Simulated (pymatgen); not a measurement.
# X-ray and neutron powder patterns of CsSO₂F

CsSO₂F, orthorhombic, space group Pnma (No. 62), a = 8.236 Å, b = 6.781 Å and c = 8.151 Å (computed by DFT). The two patterns below are simulations from the same structure, for X-rays of 1.0312 Å and neutrons of 1.622 Å (without magnetic scattering). The axis Q = 4π sin θ/λ doesn’t depend on the wavelength, so lines of the same planes stand at the same place.

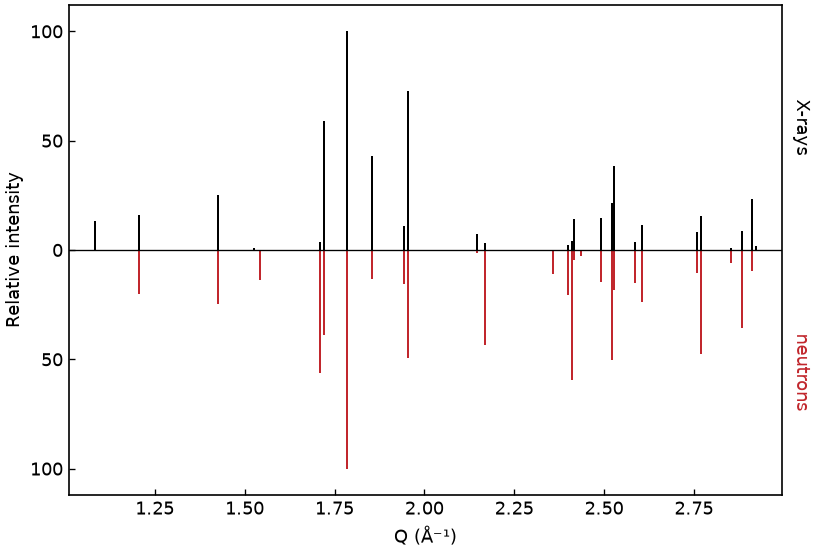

(210), at d = 3.520 Å, is the strongest line with both in the range shown. (022) goes from 4 % with X-rays to 59 % with neutrons. (020) goes from 43 % with X-rays to 13 % with neutrons. X-rays scatter from electrons, so Cs with 55 of them outweighs O with 8, and the atoms' scattering falls off towards high Q. Neutrons scatter from nuclei, without such a fall-off, and with scattering lengths that have nothing to do with the number of electrons: 5.4 fm for Cs, 2.8 fm for S, 5.7 fm for F and 5.8 fm for O. The X-ray pattern was computed with the atoms at rest, the neutron pattern with B factors of 0.8 to 1.8 Å². Both patterns are scaled to their strongest line in the range shown; lines under about 0.5 % are missing. The structure is taken as given: this run doesn't tell whether it is the form that the compound takes at room conditions.

Wall times of the underlying runs (pymatgen, CsSO2F), all on 1 thread of Arm Neoverse V1, shared host:

| run | wall time |
| --- | --- |
| X-ray powder pattern | 1.4 s |
| neutron powder pattern | 1.4 s |
